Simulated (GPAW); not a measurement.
# X-ray absorption near the L₃ edge of Ti in polarised light

Titanium (Ti), hexagonal, space group P6₃/mmc (No. 194), with a = 2.950 Å and c = 4.680 Å. The nearest neighbours of the Ti atom in question are 12 Ti at 2.89 to 2.95 Å. The Ti L₃ edge was computed with LDA in GPAW, from dipole transitions into the empty bands. One of the 8 atoms of the repeated cell carries a core hole, and the excited electron sits in the lowest empty state. Each line is drawn as a Gaussian of 0.9 eV full width that widens to 3.5 eV at 25 eV.

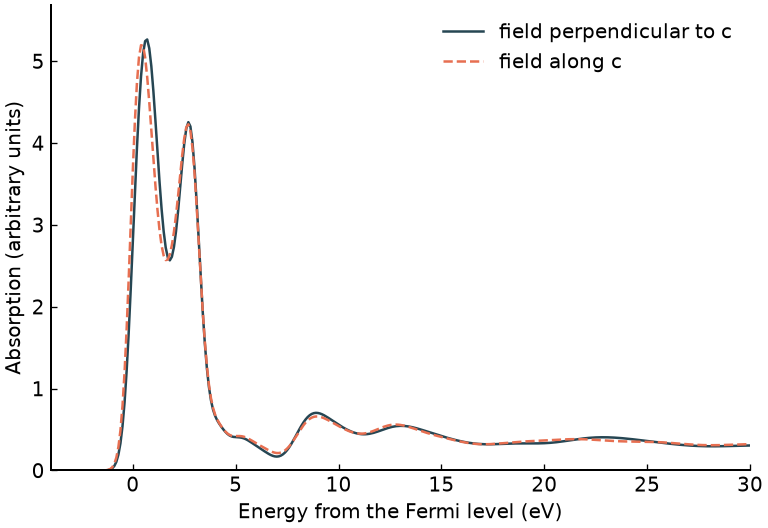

The highest maximum belongs to the field perpendicular to c, at 0.7 eV; the curve for the field along c peaks at 0.4 eV with 99 % of that height. The curves are means over the equivalent atoms of the cell. The L₂ edge, which follows at higher energy, isn't included. The coupling between the 2p hole and the 3d electrons, which reshapes the L edges of such metals, is left out. Only 5.5 Å part a hole from its images, so a larger cell could change the shape somewhat. Part of the fall towards the end of the range may be lost weight, since the method's partial waves grow incomplete there.

What the underlying runs cost (GPAW, LDA, Ti, cutoff 430 eV), all on 4 MPI ranks of Intel Xeon 6975P-C (Granite Rapids), shared host:

| run | atoms | k-mesh | spectrum's k-mesh | empty bands | core hole | wall time |
| --- | --- | --- | --- | --- | --- | --- |
| SCF | 2 | 10×10×5 | – | – | – | 6.3 s |
| core-level spectrum | 8 | 5×5×5 | 6×6×6 | 127 | XCH | 4.1 min |
